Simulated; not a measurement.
Mg: geometry relaxation

The run: geometry relaxation of Mg (Pm-3m, 1 atom in the cell). Method and program: DFT, PBE, plane waves, PAW, no spin polarisation.

The structure derives from a Materials Project entry. Figures and captions count atoms from 1; the log counts them from 0 in places.

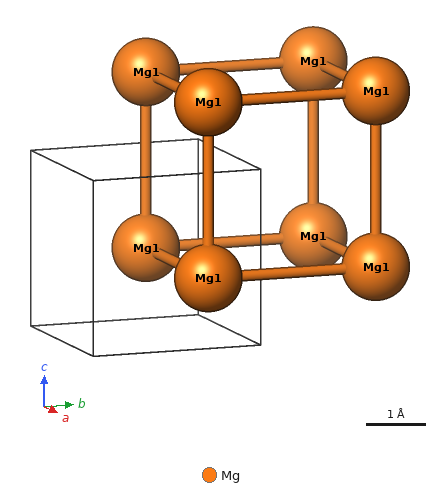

The structure as given in the input (ball-and-stick view of the cell of the calculation, repeated 2 × 2 × 2, seen slightly off an axis; atoms are numbered from 1 in the order of the input). Near neighbours in the crystal (not all of them lie inside the picture): Mg has 6 Mg at 3.05 Å.

### Input file
```yaml
crystal:
  lattice:
    - [3.0477201397, 0.0, 0.0]
    - [0.0, 3.0477201397, 0.0]
    - [0.0, 0.0, 3.0478551676]
  atoms:
    - { symbol: Mg, position: [0.5, 0.5, 0.5] }
basis:
  ecutwfc: 420
kpoints:
  mp_grid: { grid: [12, 12, 12] }
hamiltonian:
  xc: pbe
scf:
  occupations: { method: gaussian, width: 0.1 }
  algorithm: direct_min
output:
  forces: true
  eigenvalues: true
  stress: true
relax:
  adjacent_minimum: "off"
  f_tol: 0.025
  max_steps: 70
  cell: { stress_tol: 0.12 }
```

Run on 2 threads of Arm Neoverse V2, 24 GiB of memory available, shared host.

Command:
```bash
dft run input.yaml --threads 2 --pin off --max-ram 5120MiB --backend cpu --events-out ev --progress --plain --runs-dir out
```

### What the program printed
```
Warning: 32 symmetry operations that the atoms keep within the bar at which the run's group was sought (crystal.symmetry.tolerance 1.0e-5, or twice it) were not taken beside the 16 unitary ones that the detection took (of a slab, those that keep its plane). If the more symmetric cell is meant, write the vectors of crystal.lattice to more decimals, or, with the positions in fractional coordinates, give it by lengths and angles (which lays the cell in the standard orientation, to which the deck's other Cartesian keys then refer), with the lengths that are meant to be equal typed equal, the angles likewise, and each angle that the symmetry fixes typed at its exact value (of a frozen-density pass: in the run whose state it reads). The detection then takes those 32 too, where the atoms keep them as a group. The lattice (crystal.lattice as typed, or as saved on a frozen-density pass laid at its state's geometry) misses each of them by more than the tolerance, the farthest off changing a squared length by the fraction 8.9e-5. The run does not impose them: its cell is that one, or, where this deck is also told that its lattice was moved onto its group, that cell laid onto the operations that were taken. If the cell is strained on purpose, what lies past the tolerance is rightly left out.
Engine: dft, aarch64-unknown-linux-gnu
Pseudopotentials: kind: paw
Pseudopotential: Mg, paw, valence charge 10, recommended cutoff 420 eV (normal), Mg.paw
Functional definition: PBE
  parameter kappa = 0.804
  parameter beta = 0.06672455060314922
  exchange = pbe_x(kappa = kappa, mu = beta*pi^2/3)
  correlation = pbe_c(beta = beta)
Crystal: 1 atoms, lattice volume = 28.310 Å³
Basis set: ecut = 420 eV, 515 PW (Γ), exchange–correlation on 48×48×48 points (8 copies of the dense FFT grid, shifted against one another)
Bands: 9, of which v1, the nominal top of the filled ones, is band 5 counted from 1 (4 counted from 0)
Symmetry: 16 space group operations
Space group: P4/mmm (ITA 123), of the structure as read, at distance tolerance 3.0e-5 Å
k-points: 196 of 1728
Non-local potential: Mg, projectors of the file, l = 0: 3, l = 1: 2, l = 2: 1
PAW form: soft (Blöchl's): semilocal exchange-correlation on the pseudo side does not see the compensation charge
PAW one-centre angular grid: Mg, 110 points (default); XC on 64 Gauss nodes
Initial density: superposition of atomic densities (neutral atoms: chi_scale 0, normalization atom), corrected by the library's trained network
Initial wavefunctions: pseudopotential atomic-orbital guess
Functional: x = pbe(κ = 0.804, μ = 0.2195149727645171), c = pbe(β = 0.06672455060314922)
SCF iter   1: F=—  HF=-1923.422543 eV  |F-HF|=—  |Δ(HF+E_count)|=         —  Δρ=6.04e-4  dr2=1.52e-4  ethr=1.77e-3  ⟨swp⟩=9.5  Hψ=9377  notcnv=0
preconditioner: auto → none  [insulator: Δε(μ)=0.112 eV  Ē_g=8.791 eV  σ=0.100 eV  W_gap=0.52  n_scr=6 (ndim 8)  ℏωp=9.9 eV  f_vac=0.000  D(μ)=0.62/eV (n_scr^D=0)  ε∞_Penn≈2.3]
iter 2 solved again at ethr=7.17e-9 eV; its pass at ethr=1.52e-6 eV (dr2=7.17e-7 eV) is discarded
SCF iter   2: F=—  HF=-1923.422560 eV  |F-HF|=—  |Δ(HF+E_count)|=   1.71e-5  Δρ=4.70e-5  dr2=6.99e-7  ethr=7.17e-9  ⟨swp⟩=3.5  Hψ=7445  notcnv=0  defer=3
SCF iter   3: F=-1923.422560 eV  HF=-1923.422560 eV  |F-HF|=2.77e-8  |Δ(HF+E_count)|=   3.13e-7  Δρ=1.09e-5  dr2=1.34e-8  ethr=6.99e-9  ⟨swp⟩=3.0  Hψ=3479  notcnv=0  defer=2
SCF 1 converged in 3 iterations: F = -1923.422560 eV  dr2 = 1.34e-8
  Residual-converged pass: ⟨swp⟩=3.3  Hψ=3797  notcnv=0  max |occ|·‖R‖ = 6.5e-6 eV (tolerance 6.7e-6 eV)  dr2=1.33e-8  dr2_onsite=1.97e-8  max |Δocc| = 8.3e-9
  greatest PAW one-centre occupation: 1.000 electrons in one spin orbital (limit 2), on the Mg atom at site 0 (counted from 0), in its partial waves of l = 0
relax step   1: F+E_penalty+E_count = -1923.42255962 eV  Δ(F+E_penalty+E_count) = +0.000e0 eV  max|allowed force component| = 0.000e0 eV/Å  Δτ_max = 0.0000 Å  P = -0.522 GPa  Ω = 28.310 Å³  (3 SCF iters, dr2 threshold 1.00e-7 eV, accepted)
Crystal: 1 atoms, lattice volume = 27.934 Å³
Initial density: handed on by an earlier stage of this run
Initial wavefunctions: those handed on with the density
iter 1 solved again at ethr=3.67e-8 eV; its pass at ethr=1.00e-1 eV (dr2=3.67e-6 eV) is discarded
SCF iter   1: F=—  HF=-1923.423478 eV  |F-HF|=—  |Δ(HF+E_count)|=         —  Δρ=8.84e-5  dr2=4.14e-6  ethr=3.67e-8  ⟨swp⟩=5.9  Hψ=11153  notcnv=0
preconditioner: auto → none  [metal: Δε(μ)=0.101 eV  Ē_g=8.862 eV  σ=0.100 eV  W_gap=0.49  n_scr=6 (ndim 8)  ℏωp=9.9 eV  f_vac=0.000  D(μ)=0.63/eV (n_scr^D=0)]
iter 2 solved again at ethr=1.98e-11 eV; its pass at ethr=3.67e-8 eV (dr2=1.98e-9 eV) is discarded
SCF iter   2: F=-1923.423474 eV  HF=-1923.423474 eV  |F-HF|=4.47e-9  |Δ(HF+E_count)|=   4.49e-6  Δρ=3.89e-6  dr2=2.25e-9  ethr=1.98e-11  ⟨swp⟩=4.0  Hψ=7148  notcnv=0
the search or the solves at the SCF's close seem to have found levels that the self-consistency loop had missed (the run counts 3). By its estimate they hold under 1e-12 electrons; where the run keeps them, the occupations were computed again with them
SCF 2 converged in 2 iterations: F = -1923.423474 eV  dr2 = 2.25e-9
  Residual-converged pass: ⟨swp⟩=1.7  Hψ=2010  notcnv=0  max |occ|·‖R‖ = 6.6e-6 eV (tolerance 6.7e-6 eV)  dr2=2.25e-9  dr2_onsite=1.89e-8  max |Δocc| = 5.2e-12
relax step   2: F+E_penalty+E_count = -1923.42347395 eV  Δ(F+E_penalty+E_count) = -9.143e-4 eV  max|allowed force component| = 0.000e0 eV/Å  Δτ_max = 0.0000 Å  P = -0.248 GPa  Ω = 27.934 Å³  energy of the carried Pulay correction = +5.399e-6 eV  (2 SCF iters, dr2 threshold 1.00e-7 eV, accepted)
Crystal: 1 atoms, lattice volume = 27.602 Å³
iter 1 solved again at ethr=3.11e-8 eV; its pass at ethr=1.00e-1 eV (dr2=3.11e-6 eV) is discarded
SCF iter   1: F=—  HF=-1923.423732 eV  |F-HF|=—  |Δ(HF+E_count)|=         —  Δρ=8.59e-5  dr2=3.59e-6  ethr=3.11e-8  ⟨swp⟩=5.8  Hψ=11079  notcnv=0
preconditioner: auto → none  [metal: Δε(μ)=0.079 eV  Ē_g=8.925 eV  σ=0.100 eV  W_gap=0.39  n_scr=6 (ndim 8)  ℏωp=10.0 eV  f_vac=0.000  D(μ)=0.63/eV (n_scr^D=0)]
iter 2 solved again at ethr=6.17e-11 eV; its pass at ethr=3.11e-8 eV (dr2=6.17e-9 eV) is discarded
SCF iter   2: F=-1923.423728 eV  HF=-1923.423728 eV  |F-HF|=1.66e-9  |Δ(HF+E_count)|=   3.52e-6  Δρ=5.34e-6  dr2=6.35e-9  ethr=6.17e-11  ⟨swp⟩=4.0  Hψ=7067  notcnv=0
the search or the solves at the SCF's close seem to have found levels that the self-consistency loop had missed (the run counts 3). By its estimate they hold under 1e-12 electrons; where the run keeps them, the occupations were computed again with them
SCF 3 converged in 2 iterations: F = -1923.423728 eV  dr2 = 6.35e-9
  Residual-converged pass: ⟨swp⟩=1.8  Hψ=2090  notcnv=0  max |occ|·‖R‖ = 6.6e-6 eV (tolerance 6.7e-6 eV)  dr2=6.35e-9  dr2_onsite=4.72e-9  max |Δocc| = 2.8e-12
relax step   3: F+E_penalty+E_count = -1923.42372842 eV  Δ(F+E_penalty+E_count) = -2.545e-4 eV  max|allowed force component| = 0.000e0 eV/Å  Δτ_max = 0.0000 Å  P = +0.009 GPa  Ω = 27.602 Å³  energy of the carried Pulay correction = +1.021e-5 eV  (2 SCF iters, dr2 threshold 1.00e-7 eV, accepted)
Initial wavefunctions: pseudopotential atomic-orbital guess (no wavefunctions were taken with the density)
iter 1 solved again at ethr=1.10e-9 eV; its pass at ethr=1.00e-1 eV (dr2=1.10e-7 eV) is discarded
SCF iter   1: F=—  HF=-1923.423717 eV  |F-HF|=—  |Δ(HF+E_count)|=         —  Δρ=9.20e-6  dr2=9.42e-9  ethr=1.10e-9  ⟨swp⟩=11.4  Hψ=18575  notcnv=9
iter 2 solved again at ethr=3.14e-12 eV; its pass at ethr=9.42e-11 eV (dr2=3.14e-10 eV) is discarded
SCF iter   2: F=—  HF=-1923.423717 eV  |F-HF|=—  |Δ(HF+E_count)|=  6.37e-10  Δρ=1.74e-6  dr2=3.14e-10  ethr=3.14e-12  ⟨swp⟩=2.0  Hψ=6456  notcnv=0
SCF iter   3: F=-1923.423717 eV  HF=-1923.423717 eV  |F-HF|=9.09e-13  |Δ(HF+E_count)|=  4.43e-10  Δρ=7.96e-8  dr2=6.91e-13  ethr=3.14e-12  ⟨swp⟩=2.0  Hψ=2754  notcnv=0
SCF 4 converged in 3 iterations: F = -1923.423717 eV  dr2 = 6.91e-13
  Residual-converged pass: ⟨swp⟩=3.5  Hψ=3858  notcnv=0  max |occ|·‖R‖ = 1.6e-7 eV (tolerance 1.6e-7 eV)  dr2=4.24e-13  dr2_onsite=3.21e-13  max |Δocc| = 3.6e-13
relax step   4: F+E_penalty+E_count = -1923.42371740 eV  Δ(F+E_penalty+E_count) = +1.102e-5 eV  max|allowed force component| = 0.000e0 eV/Å  Δτ_max = 0.0000 Å  P = +0.009 GPa  Ω = 27.602 Å³  stress off target by 9.30e-3 GPa  SCF on the basis re-selected at this cell (its energy is not comparable with the rows above)  (3 SCF iters)
```

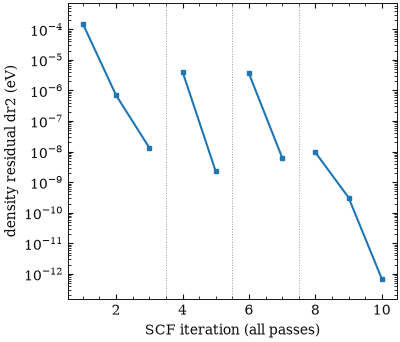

Convergence of the self-consistent field: density residual dr2 against the SCF iteration. The dotted lines part the SCF passes of the relaxation: geometry steps, rejected trials and re-solves on a re-selected basis. The passes take 3, 2, 2 and 3 iterations.

```
basis re-selected at this cell: Δ(F+E_penalty+E_count) = +1.102e-5 eV, ΔP = +0.000 GPa vs the last step (what re-selecting the basis moved, of the pressure what is left beyond the Pulay correction that the steps carried, after the strain that the cell walked since its last selection, with what the two solves' SCF thresholds leave and, on support functions, any second-order correction that the steps lacked; it is no measure of the basis error at this ecutwfc). This SCF's stress stands 9.30e-3 GPa from its target on what of the cell is left free (relax.cell.stress_tol is 1.20e-1 GPa) and its largest allowed force component is 0.00e0 eV/Å (relax.f_tol is 2.50e-2 eV/Å): within both
SCF converged after 3 iterations
Stability not checked: this state was not tested for a lower state beside it, because a direct minimisation reached the state, and no test of it is asked (direct_minimisation; see scf.lower_state_search)
Free energy (F): -1923.423717 eV
Harris-Foulkes:  -1923.423717 eV  (|F-HF|=9.09e-13)
Internal energy: -1923.420561 eV  (E = F + TS)
E sigma→0 (E₀):  -1923.422139 eV
Entropy (-TS):   -0.003157 eV (-3.157 meV/atom)
Fermi energy:    4.103934 eV
--- Per-component energies (eV) ---
  E_band       = -373.352976
  E_kinetic    = 74.080245
  E_local      = -1715.306870  (includes V_loc(G=0)·N_el)
  E_nonlocal   = 96.151524
  E_hartree    = 618.259949
  E_xc         = -27.827725
  E_vxc        = -35.883000  (∫ρ·V_xc dr)
  E_paw        = -292.831902  (= ΣΔE_a)
  E_vpaw       = -28.914808  (= ΣTr[D̂ρ^β])
  E_aug_tail   = -0.000003  (compensation charges beyond the density's cutoff)
  E_ewald      = -675.945778
  E_smearing   = -0.003157  (= −TS)
  E_closure    = 0.000000  (closes the sum)
  Σ components = -1923.423717   (vs F -1923.423717, Δ=0.00e0)
--- Forces (eV/Å), atoms counted from 1 ---
  atom   1  Mg    -0.00000000     0.00000000     0.00000000
  max |Σ_I F_I| component: 1.58e-29 eV/Å
--- Stress (GPa, compression-positive) ---
        0.009296      -0.000000       0.000000
       -0.000000       0.009296      -0.000000
        0.000000      -0.000000       0.009029
  P = ⅓ Tr σ = 0.0092 GPa (0.092 kbar)
--- Band table (eV; the first three rows and the last of 196) ---
  k-point 0: bands = ["-72.0424", "-38.7833", "-38.7833", "-38.7833", "-1.9722", "12.2856", "12.2857", "13.6530", "13.6530"]
  k-point 1: bands = ["-72.0422", "-38.7853", "-38.7831", "-38.7831", "-1.8578", "10.8149", "12.3859", "13.7487", "13.7487"]
  k-point 2: bands = ["-72.0418", "-38.7909", "-38.7827", "-38.7827", "-1.5154", "8.8171", "12.6820", "14.0359", "14.0359"]
  k-point 195: bands = ["-72.0362", "-38.8075", "-38.8075", "-38.8075", "8.6993", "8.6993", "8.6993", "9.8905", "9.8905"]
--- Relaxed structure (3 steps of the walk, 3 accepted, 1 SCFs on fresh bases) ---
  F+E_penalty+E_count = -1923.42371740 eV   max|allowed force component| = 0.000e0 eV/Å   (the final SCF, on the basis selected at the relaxed cell)
  cell:  # Å, volume = 27.6022 Å³
    - [3.022135043324956, 3.0814424043749208e-33, 5.007343907109246e-33]
    - [3.0814424043749208e-33, 3.022135043324956, 3.466622704921786e-33]
    - [5.0075657552781604e-33, 3.466776292115649e-33, 3.0221548769136093]
  atoms:
    - { symbol: Mg, position: [0.5, 0.5, 0.5] }
```

### Trajectory as extended XYZ (Å, eV, eV/Å), 4 frames, from step=1 to step=4
```
1
Lattice="3.0477 0.0000 0.0000 0.0000 3.0477 0.0000 0.0000 0.0000 3.0479" Properties=species:S:1:pos:R:3:forces:R:3 step=1 energy=-1923.42256 pressure_GPa=-0.52
Mg    1.5239    1.5239    1.5239    0.0000   0.0000   0.0000
1
Lattice="3.0342 0.0000 0.0000 0.0000 3.0342 0.0000 0.0000 0.0000 3.0342" Properties=species:S:1:pos:R:3:forces:R:3 step=2 energy=-1923.42347 pressure_GPa=-0.25
Mg    1.5171    1.5171    1.5171    0.0000   0.0000   0.0000
1
Lattice="3.0221 0.0000 0.0000 0.0000 3.0221 0.0000 0.0000 0.0000 3.0222" Properties=species:S:1:pos:R:3:forces:R:3 step=3 energy=-1923.42373 pressure_GPa=0.01
Mg    1.5111    1.5111    1.5111    0.0000   0.0000   0.0000
1
Lattice="3.0221 0.0000 0.0000 0.0000 3.0221 0.0000 0.0000 0.0000 3.0222" Properties=species:S:1:pos:R:3:forces:R:3 step=4 energy=-1923.42372 pressure_GPa=0.01
Mg    1.5111    1.5111    1.5111    0.0000   0.0000   0.0000
```

### Key numbers

| quantity | value |
| --- | --- |
| outcome | converged |
| space group (tolerance 0.01 Å) | Pm-3m (221) |
| electrons treated | 10 |
| free energy | −1923.4237 eV |
| Fermi energy | 4.104 eV |
| gap on the k-point mesh | none (metallic) |
| pressure | 0.01 GPa |
| final volume | 27.60 Å³ |
| largest force (length of the vector) at the end | under 0.001 eV/Å |
| final cell | a = 3.022 Å, b = 3.022 Å, c = 3.022 Å, α = 90.00°, β = 90.00°, γ = 90.00° |
| wall time | 7 s (CPU time 13 s) |
| peak memory | 0.34 GiB |

Settings chosen away from the usual ones: scf.algorithm set to direct_min. The program warns: near-symmetries of the structure were not used.
